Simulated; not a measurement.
## The complex V_Si-H in SiO2 (P3_121) at charge +1

Aim: the structure, spin and electronic states of V_Si-H in SiO2 (P3_121) with charge +1. The model is a cell of 72 host atoms with 1 Si taken out and 1 H put in.

Calculated with an electronic-structure code; plane-wave PAW DFT, r2SCAN and HSE06; relaxation of a defect supercell at fixed charge in a uniform background.

## (1) The starting structure

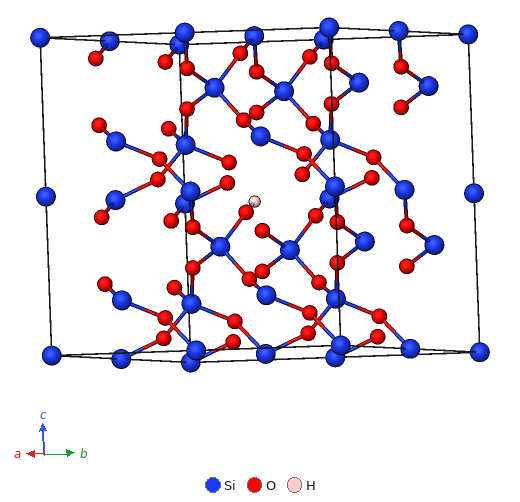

Start, viewed slightly off an axis; silicon blue, oxygen red, hydrogen pink. Bonds to atoms that aren't drawn are left out. Some periodic images of atoms are drawn too.

The cell holds 72 atoms: 23 Si, 48 O and 1 H. Cell: a = 9.842 Å, b = 9.842 Å, c = 10.833 Å, α = 90.0°, β = 90.0°, γ = 120.0°. It derives from SiO2 (space group P3_121). Nearest the centre at fractional (0.266, 0.266, 0.500): H72 at 0.61 Å, O9 at 1.61 Å, O13 at 1.61 Å, O4 at 1.62 Å, O15 at 1.62 Å, Si11 at 3.06 Å, Si2 at 3.06 Å, Si29 at 3.06 Å. The cell carries charge +1.

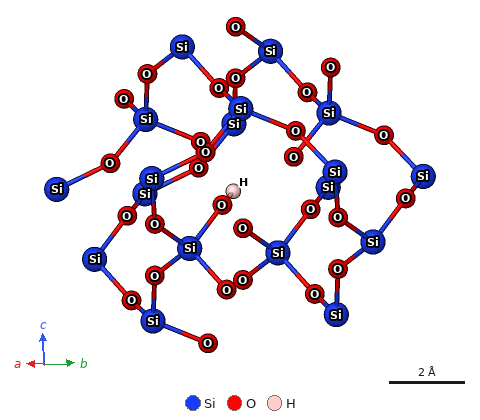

The atoms within 5 Å of the centre.

Coordinates:

```xyz
72
Lattice="9.8422 0.0000 0.0000 -4.9211 8.5236 0.0000 0.0000 0.0000 10.8331" Properties=species:S:1:pos:R:3 pbc="T T T"
Si    1.3066    2.2631    0.0000
Si   -1.1539    1.9987    3.6110
Si    2.3079    0.0000    1.8055
O     0.3072    1.7610    4.2497
O     0.7818    3.6474    0.6387
O    -1.0891    3.1152    2.4442
O     1.3715    1.1466    1.1668
O     3.2424    0.6144    2.9723
O     2.7678    2.5008    4.7778
Si   -1.1539    1.9987    9.0276
Si    2.3079    0.0000    7.2220
O     0.3072    1.7610    9.6663
O     0.7818    3.6474    6.0552
O    -1.0891    3.1152    7.8608
O     1.3715    1.1466    6.5833
O     3.2424    0.6144    8.3889
O     2.7678    2.5008   10.1944
Si   -1.1539    6.5249    0.0000
Si   -3.6145    6.2605    3.6110
Si   -0.1527    4.2618    1.8055
O    -2.1533    6.0228    4.2497
O    -1.6787    7.9092    0.6387
O    -3.5496    7.3770    2.4442
O    -1.0891    5.4084    1.1668
O     0.7818    4.8762    2.9723
O     0.3072    6.7626    4.7778
Si   -1.1539    6.5249    5.4165
Si   -3.6145    6.2605    9.0276
Si   -0.1527    4.2618    7.2220
O    -2.1533    6.0228    9.6663
O    -1.6787    7.9092    6.0552
O    -3.5496    7.3770    7.8608
O    -1.0891    5.4084    6.5833
O     0.7818    4.8762    8.3889
O     0.3072    6.7626   10.1944
Si    6.2277    2.2631    0.0000
Si    3.7672    1.9987    3.6110
Si    7.2290    0.0000    1.8055
O     5.2283    1.7610    4.2497
O     5.7029    3.6474    0.6387
O     3.8320    3.1152    2.4442
O     6.2926    1.1466    1.1668
O     8.1635    0.6144    2.9723
O     7.6889    2.5008    4.7778
Si    6.2277    2.2631    5.4165
Si    3.7672    1.9987    9.0276
Si    7.2290    0.0000    7.2220
O     5.2283    1.7610    9.6663
O     5.7029    3.6474    6.0552
O     3.8320    3.1152    7.8608
O     6.2926    1.1466    6.5833
O     8.1635    0.6144    8.3889
O     7.6889    2.5008   10.1944
Si    3.7672    6.5249    0.0000
Si    1.3066    6.2605    3.6110
Si    4.7684    4.2618    1.8055
O     2.7678    6.0228    4.2497
O     3.2424    7.9092    0.6387
O     1.3715    7.3770    2.4442
O     3.8320    5.4084    1.1668
O     5.7029    4.8762    2.9723
O     5.2283    6.7626    4.7778
Si    3.7672    6.5249    5.4165
Si    1.3066    6.2605    9.0276
Si    4.7684    4.2618    7.2220
O     2.7678    6.0228    9.6663
O     3.2424    7.9092    6.0552
O     1.3715    7.3770    7.8608
O     3.8320    5.4084    6.5833
O     5.7029    4.8762    8.3889
O     5.2283    6.7626   10.1944
H     1.8617    2.3532    5.1734
```

The host's dielectric constants go in as inputs: (2.49, 2.49, 2.52) for the electrons alone, (4.64, 4.64, 4.86) with the ions, computed on the host (DFPT, PBEsol, on the r2SCAN cell), and a cell off the functional's own equilibrium shifts the ionic part.

The cell's shortest repeat is 9.8 Å.

The run is spin-polarised, with the moment locked to 2 μB.

## (2) Relaxation, r2SCAN

Each atom starts 0.05 Å or so off its site in a random direction. Forces are taken at one point at (¼, ¼, ¼). The cell holds 1 electron fewer than the neutral one, with a uniform background that keeps it neutral on the whole. The moment is locked at 2 μB to get this spin state; other moments, where tried, are runs of their own.

qp1_M2.relax/input.yaml reads:

```yaml
crystal:
  lattice:
    - [4.92110207, 0.0, 0.0]
    - [-2.46055103, 4.2617994, 0.0]
    - [0.0, 0.0, 5.41653476]
  atoms:
    - { symbol: Si, position: [0.531029, 0.531029, 0.0] }
    - { symbol: Si, position: [0.0, 0.468971, 0.666667] }
    - { symbol: Si, position: [0.468971, 0.0, 0.333333] }
    - { symbol: O, position: [0.269038, 0.413213, 0.784584] }
    - { symbol: O, position: [0.586787, 0.855825, 0.117918] }
    - { symbol: O, position: [0.144175, 0.730962, 0.451251] }
    - { symbol: O, position: [0.413213, 0.269038, 0.215416] }
    - { symbol: O, position: [0.730962, 0.144175, 0.548749] }
    - { symbol: O, position: [0.855825, 0.586787, 0.882082] }
  supercell: [2, 2, 2]
  defects:
    - { vacancy: 9 }
    - { interstitial: { symbol: H, position: [0.327192, 0.276084, 0.477557] } }
total_charge: 1
basis:
  ecutwfc: 500
  xc_grid: 2
hamiltonian:
  xc: r2scan
  pseudopotentials: { kind: paw, paw: { folder: soft_1 } }
kpoints:
  mp_grid: { grid: [1, 1, 1], shift: [0.25, 0.25, 0.25] }
magnetization:
  spin_polarized: true
  initial_magnetization: 2
  spin_locking: { lock_magnetization: hard }
scf:
  occupations: { method: fixed }
  max_iter: 80
output:
  forces: true
  charged_corrections:
    epsilon: [2.49, 2.49, 2.52]
    static_epsilon: [4.64, 4.64, 4.86]
    defect_position: [0.265514, 0.265514, 0.5]
relax:
  f_tol: 0.02
  max_steps: 60
  random_displacement: { amplitude: 0.05, seed: 6452 }
checkpoint:
  write: "../qp1_M2.relax.run"
  compress: false
  write_wavefunctions: true
  write_every: 100000
```

The run is started by

```bash
$ dft run input.yaml --threads 4 --pin off --max-ram 14131MiB --backend cpu --events-out ev --progress --plain --runs-dir out
```

Numbers of over 12 decimals in the logs are rounded to 6 here.

Output:

```text
[... repeated set-up lines and file paths are left out, and long positions are rounded to six places ...]
Warning: This run holds its total moment fixed (magnetization.spin_locking.lock_magnetization: hard) and mixes its density by anderson or broyden (scf.mixing.algorithm, typed or taken by auto). [...]
Engine: dft, aarch64-unknown-linux-gnu
Pseudopotentials: kind: paw
Pseudopotential: Si, paw, valence charge 4, recommended cutoff 500 eV (meta_gga), soft_1/Si.paw
Pseudopotential: O, paw, valence charge 6, recommended cutoff 500 eV (meta_gga), soft_1/O.paw
Pseudopotential: H, paw, valence charge 1, recommended cutoff 500 eV (meta_gga), soft_1/H.paw
Functional definition: r2SCAN
  parameter k0 = 0.174
  parameter k1 = 0.065
  parameter a1 = 4.9479
  exchange = r2scan_x(k0 = k0, k1 = k1, a1 = a1)
  correlation = r2scan_c
Crystal: 72 atoms, lattice volume = 908.797 Å³
Basis set: ecut = 500 eV, 23025 PW (Γ), exchange–correlation on 144×144×160 points (8 copies of the dense FFT grid, shifted against one another)
Bands: 263, of which v1, the nominal top of the filled ones, is band 190 counted from 1 (189 counted from 0)
Symmetry: 1 space group operations
k-points: 1
Non-local potential: Si, projectors of the file, l = 0: 2, l = 1: 2, l = 2: 1
Non-local potential: O, projectors of the file, l = 0: 2, l = 1: 2, l = 2: 1
Non-local potential: H, projectors of the file, l = 0: 2, l = 1: 1
PAW form: soft (Blöchl's): semilocal exchange-correlation on the pseudo side does not see the compensation charge
PAW frozen core: Si, regenerated for the run's functional (the file was generated under x = pbe(κ = 0.804, μ = 0.219515), c = pbe(β = 0.066725))
PAW frozen core: O, regenerated for the run's functional (the file was generated under x = pbe(κ = 0.804, μ = 0.219515), c = pbe(β = 0.066725))
PAW one-centre angular grid: Si, 302 points (default); XC on 160 Gauss nodes
PAW one-centre angular grid: O, 302 points (default); XC on 160 Gauss nodes
PAW one-centre angular grid: H, 302 points (default); XC on 160 Gauss nodes
Initial density: superposition of atomic densities (chi_scale 0.1, normalization cell, long waves kept (reshape's long-wave potential 0.27 eV rms))
Starting moments: Σ|m| = 2 μB on 72 of 72 sites
Initial wavefunctions: pseudopotential atomic-orbital guess
Functional: x = r2scan, c = r2scan; τ floored in thin density (d = 2e-4 eV/Å³)
SCF iter   1: F=—  HF=-42116.436684 eV  |F-HF|=—  |Δ(HF+E_count)|=         —  Δρ=7.18e-2 (↑6.77e-2 ↓7.18e-2)  dr2=1.60e2  dr2_τ=4.26e0  dr2_m=1.35e0  M=2.000 μB ∫|m|=2.097 μB  β_m=1.20  ethr=3.10e-3  ⟨swp⟩=5.0  Hψ=1716  notcnv=0  defer=139
preconditioner: auto → Resta (q_TF=auto, 2.359 Å⁻¹)  ε∞=2.6  [insulator: Δε(μ)=0.102 eV  Ē_g=18.978 eV  n_scr=212 (ndim 8)  ℏωp=24.0 eV  f_vac=0.007  ε∞_Penn≈2.6]
spin=Collinear: Resta preconditioning applied to the charge; magnetization (m = ρ↑ − ρ↓) channel mixes plain (no charge-response kernel on spin).
SCF iter   2: F=—  HF=-42087.647685 eV  |F-HF|=—  |Δ(HF+E_count)|=    2.88e1  Δρ=4.42e-2 (↑3.73e-2 ↓4.42e-2)  dr2=6.37e1  dr2_τ=9.65e-1  dr2_m=8.10e-1  M=2.000 μB ∫|m|=2.529 μB  β_m=1.20  ethr=3.10e-3  ⟨swp⟩=3.0  Hψ=934  notcnv=0  defer=142  κ⁻¹=1.0e0(r=1)
SCF iter   3: F=—  HF=-42085.688312 eV  |F-HF|=—  |Δ(HF+E_count)|=    1.96e0  Δρ=4.36e-2 (↑2.68e-2 ↓4.36e-2)  dr2=4.51e1  dr2_τ=1.00e0  dr2_m=2.07e0  M=2.000 μB ∫|m|=2.321 μB  β_m=1.20  ethr=3.10e-3  ⟨swp⟩=3.5  Hψ=988  notcnv=0  defer=141  κ⁻¹=2.7e-1(r=2)
SCF iter   4: F=—  HF=-42084.802290 eV  |F-HF|=—  |Δ(HF+E_count)|=   8.86e-1  Δρ=2.53e-2 (↑2.18e-2 ↓2.53e-2)  dr2=2.32e1  dr2_τ=2.55e-1  dr2_m=1.93e-1  M=2.000 μB ∫|m|=2.351 μB  β_m=1.20  ethr=3.10e-3  ⟨swp⟩=2.5  Hψ=818  notcnv=0  defer=141  κ⁻¹=8.1e-2(r=3)
SCF iter   5: F=—  HF=-42083.889557 eV  |F-HF|=—  |Δ(HF+E_count)|=   9.13e-1  Δρ=2.28e-2 (↑1.85e-2 ↓2.28e-2)  dr2=1.26e1  dr2_τ=1.76e-1  dr2_m=6.84e-1  M=2.000 μB ∫|m|=3.593 μB  β_m=1.20  ethr=3.10e-3  ⟨swp⟩=1.5  Hψ=544  notcnv=0  defer=139  κ⁻¹=1.4e-2(r=4)
SCF iter   6: F=—  HF=-42083.604691 eV  |F-HF|=—  |Δ(HF+E_count)|=   2.85e-1  Δρ=1.69e-2 (↑1.56e-2 ↓1.69e-2)  dr2=7.01e0  dr2_τ=1.14e-1  dr2_m=3.61e-1  M=2.000 μB ∫|m|=3.791 μB  β_m=1.20  ethr=3.10e-3  ⟨swp⟩=2.0  Hψ=536  notcnv=0  defer=139  κ⁻¹=4.8e-3(r=5)
SCF iter   7: F=—  HF=-42084.466306 eV  |F-HF|=—  |Δ(HF+E_count)|=   8.62e-1  Δρ=3.24e-2 (↑1.64e-2 ↓3.24e-2)  dr2=2.24e1  dr2_τ=3.30e-1  dr2_m=1.90e0  M=2.000 μB ∫|m|=3.176 μB  β_m=1.20  ethr=1.85e-3  ⟨swp⟩=3.0  Hψ=869  notcnv=0  defer=142  κ⁻¹=3.1e-3(r=6)
SCF iter   8: F=—  HF=-42084.243831 eV  |F-HF|=—  |Δ(HF+E_count)|=   2.22e-1  Δρ=1.80e-2 (↑1.29e-2 ↓1.80e-2)  dr2=7.38e0  dr2_τ=1.15e-1  dr2_m=6.39e-1  M=2.000 μB ∫|m|=3.504 μB  β_m=1.20  ethr=1.85e-3  ⟨swp⟩=2.0  Hψ=615  notcnv=0  defer=141  κ⁻¹=2.6e-3(r=7)
SCF iter   9: F=—  HF=-42084.316572 eV  |F-HF|=—  |Δ(HF+E_count)|=   7.27e-2  Δρ=1.30e-2 (↑1.05e-2 ↓1.30e-2)  dr2=4.12e0  dr2_τ=5.10e-2  dr2_m=3.10e-1  M=2.000 μB ∫|m|=3.748 μB  β_m=1.20  ethr=1.85e-3  ⟨swp⟩=2.0  Hψ=467  notcnv=0  defer=139  κ⁻¹=1.2e-3(r=8)
SCF iter  10: F=—  HF=-42084.498833 eV  |F-HF|=—  |Δ(HF+E_count)|=   1.82e-1  Δρ=1.04e-2 (↑8.27e-3 ↓1.04e-2)  dr2=2.81e0  dr2_τ=2.97e-2  dr2_m=1.09e-1  M=2.000 μB ∫|m|=3.687 μB  β_m=1.20  ethr=1.08e-3  ⟨swp⟩=2.5  Hψ=683  notcnv=0  defer=142  κ⁻¹=1.4e-3(r=8)
SCF iter  11: F=—  HF=-42084.555231 eV  |F-HF|=—  |Δ(HF+E_count)|=   5.64e-2  Δρ=8.87e-3 (↑4.99e-3 ↓8.87e-3)  dr2=1.32e0  dr2_τ=1.97e-2  dr2_m=1.08e-1  M=2.000 μB ∫|m|=3.741 μB  β_m=1.20  ethr=7.40e-4  ⟨swp⟩=2.5  Hψ=615  notcnv=0  defer=142  κ⁻¹=1.7e-3(r=8)
SCF iter  12: F=—  HF=-42084.539289 eV  |F-HF|=—  |Δ(HF+E_count)|=   1.59e-2  Δρ=5.35e-3 (↑3.27e-3 ↓5.35e-3)  dr2=6.10e-1  dr2_τ=7.87e-3  dr2_m=2.65e-2  M=2.000 μB ∫|m|=3.778 μB  β_m=1.20  ethr=3.46e-4  ⟨swp⟩=2.5  Hψ=757  notcnv=0  defer=142  κ⁻¹=1.8e-3(r=8)
SCF iter  13: F=—  HF=-42084.643079 eV  |F-HF|=—  |Δ(HF+E_count)|=   1.04e-1  Δρ=4.53e-3 (↑4.38e-3 ↓4.53e-3)  dr2=5.13e-1  dr2_τ=7.34e-3  dr2_m=6.55e-2  M=2.000 μB ∫|m|=3.726 μB  β_m=1.20  ethr=1.61e-4  ⟨swp⟩=2.5  Hψ=617  notcnv=0  defer=141  κ⁻¹=1.1e-3(r=8)
SCF iter  14: F=—  HF=-42084.677276 eV  |F-HF|=—  |Δ(HF+E_count)|=   3.42e-2  Δρ=2.87e-3 (↑2.45e-3 ↓2.87e-3)  dr2=1.77e-1  dr2_τ=1.89e-3  dr2_m=1.48e-2  M=2.000 μB ∫|m|=3.701 μB  β_m=1.20  ethr=1.35e-4  ⟨swp⟩=2.0  Hψ=789  notcnv=0  defer=142  κ⁻¹=7.0e-4(r=8)
SCF iter  15: F=—  HF=-42084.692683 eV  |F-HF|=—  |Δ(HF+E_count)|=   1.54e-2  Δρ=2.44e-3 (↑1.33e-3 ↓2.44e-3)  dr2=6.89e-2  dr2_τ=7.37e-4  dr2_m=5.35e-3  M=2.000 μB ∫|m|=3.711 μB  β_m=1.20  ethr=4.65e-5  ⟨swp⟩=3.0  Hψ=741  notcnv=0  defer=142  κ⁻¹=1.2e-3(r=8)
[...]
SCF iter   8: F=—  HF=-42087.966784 eV  |F-HF|=—  |Δ(HF+E_count)|=   7.64e-4  Δρ=3.03e-5 (↑2.32e-5 ↓3.03e-5)  dr2=1.18e-5  dr2_τ=2.32e-7  dr2_m=8.75e-7  M=2.000 μB ∫|m|=4.066 μB  β_m=1.20  ethr=1.49e-8  ⟨swp⟩=2.0  Hψ=756  notcnv=0  defer=137  κ⁻¹=6.2e-5(r=7)
SCF iter   9: F=—  HF=-42087.966791 eV  |F-HF|=—  |Δ(HF+E_count)|=   7.11e-6  Δρ=1.67e-5 (↑1.31e-5 ↓1.67e-5)  dr2=3.71e-6  dr2_τ=5.69e-8  dr2_m=9.36e-8  M=2.000 μB ∫|m|=4.066 μB  β_m=1.20  ethr=3.10e-9  ⟨swp⟩=2.0  Hψ=751  notcnv=0  defer=137  κ⁻¹=2.4e-5(r=8)
SCF iter  10: F=—  HF=-42087.966793 eV  |F-HF|=—  |Δ(HF+E_count)|=   2.62e-6  Δρ=1.21e-5 (↑8.87e-6 ↓1.21e-5)  dr2=1.75e-6  dr2_τ=1.81e-8  dr2_m=4.31e-8  M=2.000 μB ∫|m|=4.066 μB  β_m=1.20  ethr=9.76e-10  ⟨swp⟩=2.0  Hψ=752  notcnv=0  defer=137  κ⁻¹=4.5e-6(r=8)
SCF iter  11: F=—  HF=-42087.966794 eV  |F-HF|=—  |Δ(HF+E_count)|=   1.01e-6  Δρ=8.41e-6 (↑6.24e-6 ↓8.41e-6)  dr2=8.42e-7  dr2_τ=7.43e-9  dr2_m=2.79e-8  M=2.000 μB ∫|m|=4.066 μB  β_m=1.20  ethr=4.61e-10  ⟨swp⟩=2.0  Hψ=712  notcnv=0  defer=137  κ⁻¹=2.7e-6(r=8)
SCF iter  12: F=—  HF=-42087.966795 eV  |F-HF|=—  |Δ(HF+E_count)|=   5.38e-7  Δρ=4.91e-6 (↑3.52e-6 ↓4.91e-6)  dr2=2.83e-7  dr2_τ=2.59e-9  dr2_m=7.48e-9  M=2.000 μB ∫|m|=4.066 μB  β_m=1.20  ethr=2.22e-10  ⟨swp⟩=2.5  Hψ=769  notcnv=0  defer=138  κ⁻¹=2.7e-6(r=8)
SCF iter  13: F=—  HF=-42087.966795 eV  |F-HF|=—  |Δ(HF+E_count)|=   1.37e-7  Δρ=3.09e-6 (↑2.45e-6 ↓3.09e-6)  dr2=1.12e-7  dr2_τ=1.71e-9  dr2_m=3.19e-9  M=2.000 μB ∫|m|=4.066 μB  β_m=1.20  ethr=7.45e-11  ⟨swp⟩=2.0  Hψ=717  notcnv=0  defer=138  κ⁻¹=1.4e-6(r=8)
SCF iter  14: F=-42087.966795 eV  HF=-42087.966795 eV  |F-HF|=3.04e-8  |Δ(HF+E_count)|=   6.71e-8  Δρ=1.98e-6 (↑1.52e-6 ↓1.98e-6)  dr2=5.02e-8  dr2_τ=7.02e-10  dr2_m=1.26e-9  M=2.000 μB ∫|m|=4.066 μB  ethr=2.63e-11  ⟨swp⟩=4.0  Hψ=1349  notcnv=0
SCF 13 converged in 14 iterations: F = -42087.966795 eV  dr2 = 5.02e-8
relax step  13: F+E_penalty+E_count = -42087.96679513 eV  Δ(F+E_penalty+E_count) = -1.740e-3 eV  max|allowed force component| = 1.870e-2 eV/Å  Δτ_max = 0.0287 Å  (14 SCF iters, accepted)
NSCF: frozen V_eff on 1 k-points
the band table was solved once a step of the walk had ended and its energy, with any forces and stress, was formed, with the checks that follow a solve (2873 applications of the Hamiltonian). They found nothing against the state; [...]
iter 1 solved again at ethr=1.32e-11 eV; its pass at ethr=3.10e-3 eV (dr2=5.02e-8 eV) is discarded
SCF iter   1: F=—  HF=-42087.966795 eV  |F-HF|=—  |Δ(HF+E_count)|=         —  Δρ=1.98e-6 (↑1.52e-6 ↓1.98e-6)  dr2=5.02e-8  dr2_τ=7.02e-10  dr2_m=1.26e-9  M=2.000 μB ∫|m|=4.066 μB  β_m=1.20  ethr=1.32e-11  ⟨swp⟩=1.0  Hψ=1464  notcnv=0
SCF iter   2: F=-42087.966795 eV  HF=-42087.966795 eV  |F-HF|=2.12e-8  |Δ(HF+E_count)|=   1.67e-8  Δρ=1.65e-6 (↑1.22e-6 ↓1.65e-6)  dr2=3.46e-8  dr2_τ=3.75e-10  dr2_m=6.52e-10  M=2.000 μB ∫|m|=4.066 μB  ethr=1.32e-11  ⟨swp⟩=3.0  Hψ=1085  notcnv=0
SCF 14 converged in 2 iterations: F = -42087.966795 eV  dr2 = 3.46e-8
NSCF: frozen V_eff on 1 k-points
the band table was solved once a step of the walk had ended and its energy, with any forces and stress, was formed, with the checks that follow a solve (1830 applications of the Hamiltonian). They found nothing against the state; [...]
SCF converged after 2 iterations
Stability not checked: this state was not tested for a lower state beside it, because the mixer in use, unlike msr1, does not test its closes by its own steps (another_mixer; see scf.mixing.algorithm and scf.lower_state_search)
Magnetization: 2.0000 μB (191.0000 up, 189.0000 down)
Absolute magnetization: 4.0729 μB (∫|ρ↑−ρ↓|, with the PAW one-centre terms)
Spin contamination: 1.0142 ħ² per cell (⟨S²⟩ above its minimum at these occupations)
Per-site moments (μB) at R_I (Å): [(0.00015333, 0.664056), (-0.00243443, 0.663379), (0.000296253, 0.664130), [... 69 left out ...]
Free energy (F): -42087.966795 eV
Harris-Foulkes:  -42087.966795 eV  (|F-HF|=2.12e-8)
Internal energy: -42087.966795 eV  (E = F + TS)
E sigma→0 (E₀):  -42087.966795 eV
Fermi energy:    1.820789 (↑ 1.762609, ↓ 1.820789) eV
--- Per-component energies (eV) ---
  E_band       = -2017.173123
  E_kinetic    = 9327.372385
  E_local      = -23373.306857  (includes V_loc(G=0)·N_el)
  E_nonlocal   = 2971.001208
  E_hartree    = 8543.603251
  E_xc         = -4658.782866
  E_vxc        = -6157.584300  (∫ρ·V_xc dr)
  E_paw        = -19878.695428  (= ΣΔE_a)
  E_vpaw       = -2258.561477  (= ΣTr[D̂ρ^β])
  E_aug_tail   = 0.013534  (compensation charges beyond the density's cutoff)
  E_vtau       = 386.685785  (kinetic-family band-sum trace: ∫τ·v_τ [+ j·A + Jᵃ·Aᵃ] dr)
  E_ewald      = -15015.880886
  E_core_change = -3.291135  (= ΣΔE_core)
  E_smearing   = -0.000000  (= −TS)
  E_closure    = 0.000000  (closes the sum)
  E_deformation_potential = 11.607853  (in the stress; not in F)
  Σ components = -42087.966795   (vs F -42087.966795, Δ=0.00e0)
--- Forces (eV/Å), atoms counted from 1 ---
  atom   1  Si     0.00261731    -0.00118382    -0.00287540
  atom   2  Si    -0.01766387    -0.01871962     0.00495241
  [... 1 atom left out ...]
  atom   4  O      0.01320699     0.01078525     0.00028001
  [... 4 atoms left out ...]
  atom   9  O      0.00624887    -0.00097382     0.00569095
  [... 1 atom left out ...]
  atom  11  Si    -0.00769546    -0.00511237    -0.00441676
  [... 1 atom left out ...]
  atom  13  O     -0.00269080    -0.00815633    -0.00724182
  [... 1 atom left out ...]
  atom  15  O      0.00463936     0.00106064     0.00377368
  [... 13 atoms left out ...]
  atom  29  Si    -0.00126639     0.00262824     0.00845956
  [... 7 atoms left out ...]
  atom  37  Si     0.01287091     0.00071864    -0.00593845
  [... 6 atoms left out ...]
  atom  44  O     -0.00962876     0.00407964    -0.01472080
  [... 27 atoms left out ...]
  atom  72  H     -0.00838401     0.00488777     0.00326662
  max |Σ_I F_I| component: 1.59e-3 eV/Å
--- Charged-cell corrections in eV (Makov–Payne, q = +1.000 e, ε = [4.640, 4.640, 4.860]) ---
  F (periodic)     = -42087.966795  (uncorrected; the corrections below are reported, never added to it)
  E_corr1          = +0.447975  (monopole, q²α_M/2ε̄L, of the cell on which ε is isotropic)
  F Makov-Payne    = -42087.518821  (F + E_corr1; no measured alignment; for a localised charge, not one spread in a band: unchecked)
  no potential alignment in this run, which stands beside a crystal: run the host's input off dft write-host-input, and read the two finished runs by dft place-levels (neither reads a slab, a wire or a sheet, whose cell leaves a vacuum)
--- Band table (eV) ---
  k-point 0 ↑: bands = ["-18.4478", "-18.3614", "-18.2415", "-18.2059", [... 255 left out ...] "14.7169", "14.7710", "14.8400", "14.8841"]
  k-point 0 ↓: bands = ["-18.6477", "-18.3553", "-18.2531", "-18.1759", [... 255 left out ...] "14.7353", "14.7933", "14.8589", "14.9015"]
--- Relaxed structure (13 steps of the walk, 10 accepted, 0 SCFs on fresh bases) ---
  F+E_penalty+E_count = -42087.96679513 eV   max|allowed force component| = 1.870e-2 eV/Å
  atoms:
    - { symbol: Si, position: [0.265061, 0.265320, 0.001339] }
    - { symbol: Si, position: [-0.000370, 0.236955, 0.336771] }
    [... 1 atom left out ...]
    - { symbol: O, position: [0.132910, 0.205587, 0.404860] }
    [... 4 atoms left out ...]
    - { symbol: O, position: [0.438080, 0.305000, 0.433320] }
    [... 1 atom left out ...]
    - { symbol: Si, position: [0.236664, -0.002517, 0.669599] }
    [... 1 atom left out ...]
    - { symbol: O, position: [0.277056, 0.435620, 0.542527] }
    [... 1 atom left out ...]
    - { symbol: O, position: [0.226740, 0.153704, 0.623791] }
    [... 13 atoms left out ...]
    - { symbol: Si, position: [0.226852, 0.499675, 0.667660] }
    [... 7 atoms left out ...]
    - { symbol: Si, position: [0.501245, 0.227442, 0.328633] }
    [... 6 atoms left out ...]
    - { symbol: O, position: [0.924927, 0.295000, 0.441991] }
    [... 27 atoms left out ...]
    - { symbol: H, position: [0.327221, 0.281036, 0.429143] }
```

The job ended after 13 min (4 threads of Arm Neoverse V2, shared host; peak memory 3.6 GiB).

(Part 1 of 2 ends here.)

[Logs are printed without paths, hosts, clocks, repeated set-up lines and the standing remarks that a program may print on its own settings, such as how far it seeks lower states.]

[Hosts, paths, dates, database ids (printed as entryN), source tags and the programs' standing remarks are cut or masked in the printed files.]

[A defect's name tells the site on which it was built; relaxed atoms can leave that site.]

[For some hosts the program warned that the k-mesh of the response run may be too coarse for force constants and the static dielectric constant; such warnings are not shown here.]
